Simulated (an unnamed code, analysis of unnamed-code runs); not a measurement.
**Li2O (Fm-3m):V_O (F centre), thermodynamic levels from a 108-atom cell**

Wanted: the transition levels of a vacancy in Li2O (Fm-3m), from a cell of 108 host atoms with 1 O taken out.

Calculated with the unnamed code; place-levels on LDA runs: charge-transition levels and formation energies with image-charge correction and potential alignment at the atomic sites.

**1. The starting structure**

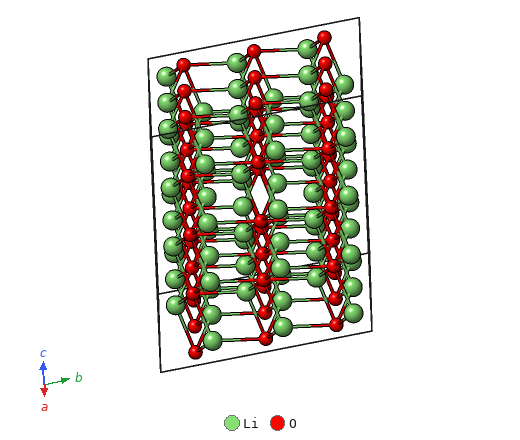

The cell as given, slightly off an axis (lithium green, oxygen red). Some periodic images of atoms are drawn too.

The cell holds 107 atoms: 72 Li and 35 O. Cell: a = 9.533 Å, b = 9.533 Å, c = 12.711 Å, α = 60.0°, β = 60.0°, γ = 60.0°. It derives from Li2O (space group Fm-3m). Nearest the centre at fractional (0.667, 0.333, 0.500): Li43 at 1.95 Å, Li89 at 1.95 Å, Li56 at 1.95 Å, Li40 at 1.95 Å, Li76 at 1.95 Å, Li92 at 1.95 Å, Li80 at 1.95 Å, Li52 at 1.95 Å.

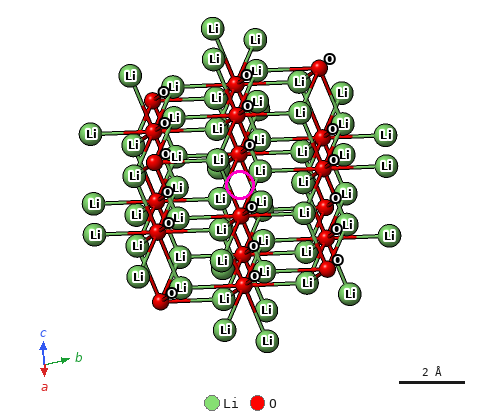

The atoms within 5 Å of the centre. A ring marks the centre wherever it is empty.

The host's dielectric constants go in as inputs: 2.93 for the electrons alone, 6.74 with the ions, computed on the host (DFPT, PBEsol, on the LDA cell), and a cell off the functional's own equilibrium shifts the ionic part.

The cell's shortest repeat is 9.5 Å.

**2. Charge states**

A transition level is the Fermi level at which two charge states cost the same, so each charge needs its own total energy, at its own relaxed structure.

Each atom starts 0.05 Å or so off its site in a random direction: a symmetric start keeps its symmetry, and would miss off-centre moves and Jahn–Teller distortions. Forces are taken at the zone centre alone. The cell holds 1 electron fewer than the neutral one, with a uniform background that keeps it neutral on the whole. The electron count is odd, so at least one spin is unpaired; this run locks the moment at 1 μB.

One of the inputs; charge, spin and start change from state to state.

File qp1_M1.relax_smeared/input.yaml:

```yaml
crystal:
  lattice:
    - [0.0, 2.24695394, 2.24695394]
    - [2.24695394, 0.0, 2.24695394]
    - [2.24695394, 2.24695394, 0.0]
  atoms:
    - { symbol: Li, position: [0.75, 0.75, 0.75] }
    - { symbol: Li, position: [0.25, 0.25, 0.25] }
    - { symbol: O, position: [0.0, 0.0, 0.0] }
  supercell: [3, 3, 4]
  defects: [{ vacancy: 92 }]
total_charge: 1
basis:
  ecutwfc: 420
  xc_grid: 2
hamiltonian:
  xc: lda
kpoints:
  mp_grid: { grid: [1, 1, 1] }
magnetization:
  spin_polarized: true
  initial_magnetization: 1
  spin_locking: { lock_magnetization: hard }
scf:
  occupations: { method: fermi_dirac, width: 0.01 }
  max_iter: 80
output:
  forces: true
  charged_corrections: { epsilon: 2.93, static_epsilon: 6.74 }
relax:
  f_tol: 0.01
  max_steps: 80
  random_displacement: { amplitude: 0.05, seed: 7 }
checkpoint:
  write: "../qp1_M1.relax_smeared.run"
  compress: false
  write_wavefunctions: true
  write_every: 100000
```

Launch:

```sh
$ dft run input.yaml --threads 4 --pin off --max-ram 7536MiB --backend cpu --events-out ev --progress --plain --runs-dir out
```

The run of this state that the levels use, under LDA:

File qp1_M1.point/input.yaml:

```yaml
crystal:
  checkpoint: "../qp1_M1.relax_smeared.run"
  host: checkpoint
total_charge: 1
basis:
  ecutwfc: 420
  xc_grid: 2
hamiltonian:
  xc: lda
kpoints:
  mp_grid: { grid: [1, 1, 1] }
magnetization:
  spin_polarized: true
  initial_magnetization: 1
  spin_locking: { lock_magnetization: hard }
scf:
  occupations: { method: fermi_dirac, width: 0.01 }
  max_iter: 80
output:
  forces: true
  eigenvalues: true
  charged_corrections:
    epsilon: 2.93
    static_epsilon: 6.74
    defect_position: [0.666667, 0.333333, 0.5]
  eigenstates: { localisation: true }
  populations: true
  efg: {}
  band_densities: [{ bands: [v1, v1] }, { bands: [c1, c1] }]
  write_density: true
  write_potential: true
  volumetric_format: npy
checkpoint:
  write: "../qp1_M1.point.run"
  compress: false
  write_wavefunctions: false
  write_every: 100000
```

Relaxations under LDA at the zone centre alone; times on 4 threads of Intel Xeon 6975P-C (Granite Rapids), shared host:

```csv
charge,moment (μB),occupations,outcome,steps,largest displacement against the far atoms (Å),time
+1,1,fermi-dirac,converged,5,0.18,23 s
0,0,fermi-dirac,converged,6,0.09,15 s
```

Single points under LDA at the zone centre alone; times on 4 threads of Intel Xeon 6975P-C (Granite Rapids), shared host:

```csv
charge,moment (μB),occupations,outcome,time
+1,1,fermi-dirac,converged,17 s
0,0,fermi-dirac,converged,5.1 s
```

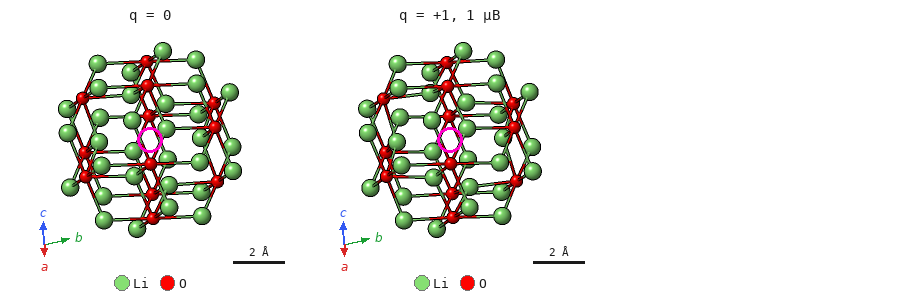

The structures near the centre after relaxation with LDA, by charge. A ring marks the centre wherever it is empty.

Distances (Å) from the ideal centre to the nearest atoms after relaxation with LDA:

```csv
charge,moment (μB),1.,2.,3.,4.,5.,6.
0,0,Li 2.02,Li 2.03,Li 2.03,Li 2.03,Li 2.03,Li 2.03
+1,1,Li 2.12,Li 2.12,Li 2.12,Li 2.12,Li 2.12,Li 2.12
```

**3. Levels against the band edges, LDA**

A charged cell interacts with its images and the background, and its potential has another zero than the host's. place-levels removes the first by a point-charge model, screened by the static dielectric constant since the ions have relaxed around the charge, and the second by comparing potentials at atoms far from the defect.

The host is a run of the defect-free crystal in the same cutoffs, grids and k-points, so that basis and sampling errors cancel in part in the differences. Its band edges come from a run of the primitive cell that searches the zone for them. The host is run in a cell of 54 atoms on a matching mesh. Chemical potentials are energies per atom of O (O2 molecule), run with the same functional and cutoff.

File levels.point.yaml:

```yaml
host:
  run: host.point.run
  levels_from: { run: edges.point.run }
states: [qp1_M1.point.run, q0.point.run]
geometry_from:
  qp1_M1.point.run: qp1_M1.relax_smeared.run
  q0.point.run: q0.relax_smeared.run
  host.point.run: host.relax.run
chemical_potentials:
  O:
    energy: -552.351713
    dataset: "<sha256 of the dataset>"
epsilon: 2.93
static_epsilon: 6.74
vertical:
  - { from: qp1_M1.point.run, to: qp1_M1.point_neutral.run }
```

Launch:

```sh
$ dft place-levels levels.point.yaml -- --threads 4 --pin off --max-ram 7536MiB
```

Numbers of over 12 decimals in the logs are rounded to 6 here.

What it wrote:

```text
[... repeated set-up lines and file paths are left out, and long positions are rounded to six places ...]
(+1/0) 2.506 eV above the valence edge, 2.451 eV under the conduction edge
formation energy of charge +1: +4.676 eV with the Fermi level at the valence edge
formation energy of charge 0: +7.182 eV with the Fermi level at the valence edge
vertical +1 to 0: no energy, since no alignment is typed
  the change from vertical[0].from (qp1_M1.point.run) to vertical[0].to (qp1_M1.point_neutral.run): by its potential at epsilon 2.93 it stands at 0.666 0.334 0.500, with an rms radius of about 1.5 Å (0.8 0.8 0.9 Å across the planes of the cell's vectors); [...]
  edges by lda of host.levels_from (edges.point.run), its mesh sampled to repeats of 34.95 Å (the valence edge -0.012 eV and the conduction edge -0.888 eV from those of the host's own run), gap 4.957 eV; the host is sampled to repeats of 9.53 Å
  the defect's cells are sampled to repeats of 9.53 Å, like sampling
  charge +1: -34074.8088 eV with its correction of +0.219 eV, at epsilon 6.74, aligned at sites: -0.1055 eV, mean over 57 atomic sites at or beyond 4.77 Å from the defect at [0.6667, 0.3333, 0.5000], with +0.000000 for the charge's moments and without [...]
  charge 0: +0.000 eV for its dipole among its images, +0.000 omitted
  of states[0] (qp1_M1.point.run): its only k-point is the zone centre, where a defect's energies can be off by tenths of an eV or more: see "From the zone centre to a mesh" in the quickstart; [...]
  of states[1] (q0.point.run): its only k-point is the zone centre, where a defect's energies can be off by tenths of an eV or more: see "From the zone centre to a mesh" in the quickstart
  of vertical[0].from (qp1_M1.point.run): its only k-point is the zone centre, where a defect's energies can be off by tenths of an eV or more: see "From the zone centre to a mesh" in the quickstart; [...]
  of vertical[0].to (qp1_M1.point_neutral.run): its only k-point is the zone centre, where a defect's energies can be off by tenths of an eV or more: see "From the zone centre to a mesh" in the quickstart; [...]
```

The job ended after 0.21 s (4 threads of Intel Xeon 6975P-C (Granite Rapids), shared host).

Levels between the charges placed, in eV above the valence top:

```csv
,gap (eV),(+1/0)
LDA,4.96,2.51
```

Corrections by state:

```csv
charge,moment (μB),image terms and alignment (eV),band filling (eV),ε used,"over the lowest of its charge, as the program ranks them, band filling apart (eV)"
+1,1.0,0.219,-,6.74,0.000
0,0.0,0.000,-,-,0.000
```

The charged structures listed were also run neutral, and place-levels reads from each pair, by the potential or the spins, how wide the charge is by which they differ; that can be the carrier of either run.

```csv
charge,rms radius (Å),spread where it is widest against the cell (Å),wide from (Å),reading
+1,1.5,0.83,1.35,narrow
```

The neutral runs of these pairs need not share the spin of the lowest neutral state, and very wide values only mean spread over the cell.

From the program's caveats on the states, each cut to its opening words:

- charge +1 (1 μB), 0: its only k-point is the zone centre, where a defect's energies can be off by tenths of an eV or more
- charge +1 (1 μB): its displacements don't fall off away from the defect: farther atoms stand 0.018 Å off the host's places

The host's formation energy from the elements is -2.097 eV per atom; it sets how far the chemical potentials can move.

Limit set by the element alone; other compounds of these elements are not counted. Chemical potentials from the elements' reference states: Li 0.00 eV, O -6.29 eV. Formation energy by charge state (Li-rich; gap 4.96 eV):

```csv
charge,at valence top (eV),at conduction bottom (eV),correction included (eV)
+1,-1.62,3.34,0.22
0,0.89,0.89,0.00
```

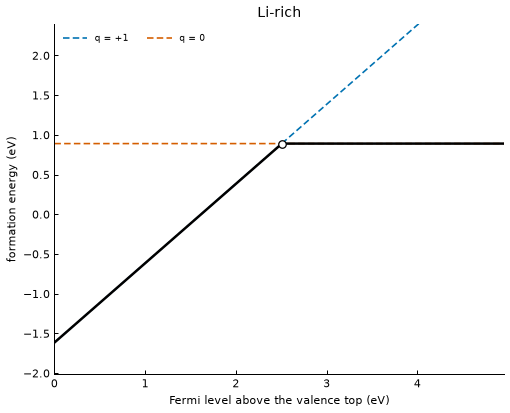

Formation energy against Fermi level; the thick line follows the lowest charge state and circles mark the transition levels.

Limit set by the element alone; other compounds of these elements are not counted. Chemical potentials from the elements' reference states: O 0.00 eV, Li -3.15 eV. Formation energies (O-rich), with the Fermi level at the valence top and at the conduction bottom (gap 4.96 eV):

```csv
charge,at valence top (eV),at conduction bottom (eV),correction included (eV)
+1,4.68,9.63,0.22
0,7.18,7.18,0.00
```

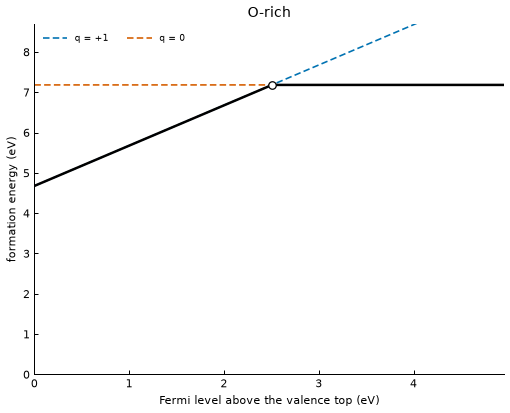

Formation energy against Fermi level; the thick line follows the lowest charge state and circles mark the transition levels.

Charge transition levels, in eV, zero at the valence-band top of the host:

```csv
,conduction bottom,valence top
V_O (F centre),4.96,0.00
```

```csv
,level,energy (eV)
V_O (F centre),(+1/0),2.51
```

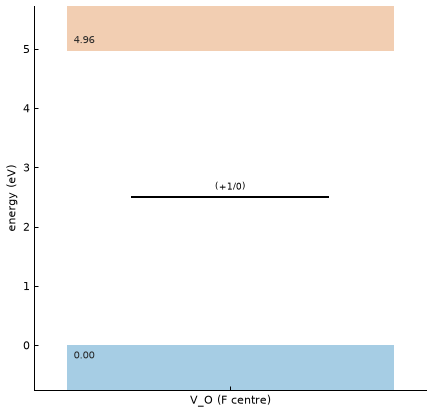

Charge transition levels. Shaded: valence and conduction bands.

**4. Outcome**

```yaml
gap_of_the_host: 4.96 eV (LDA)
level_plus_1_over_0: 2.51 eV above the valence top
lowest_of_the_charges_placed_just_above_the_valence_top_0p02_ev: +1
lowest_of_the_charges_placed_just_below_the_conduction_bottom_0p02_ev: 0
lowest_formation_energy_at_mid_gap_of_the_charges_run_li_rich: 0.86 eV
lowest_formation_energy_at_mid_gap_of_the_charges_run_o_rich: 7.15 eV
```

In words: Of the charges placed (0 and +1), the lowest changes at 2.51 eV (+1/0) above the valence top, in a gap of 4.96 eV. Charges above +1 and below 0 were not placed, so these runs say nothing of levels that involve them. States placed: +1 at 1 μB; 0 at 0 μB. Other spin states or structures, where not listed, weren't placed. Limits: sampling at the zone centre alone can move energies of charged and open-shell states by tenths of an eV or more in cells of this size; LDA makes the gap too small and tends to spread out bound carriers; where a gas molecule sets a chemical potential or the host's formation energy, its binding is uncorrected.

[Logs are printed without paths, hosts, clocks, repeated set-up lines and the standing remarks that a program may print on its own settings, such as how far it seeks lower states.]

[Hosts, paths, dates, database ids (printed as entryN), source tags and the programs' standing remarks are cut or masked in the printed files.]

[Where a table of states has a column of steps, it counts the stored structures, which are thinned; the runs took as many ionic steps or more.]

[A defect's name tells the site on which it was built; relaxed atoms can leave that site.]

[For some hosts the program warned that the k-mesh of the response run may be too coarse for force constants and the static dielectric constant; such warnings are not shown here.]
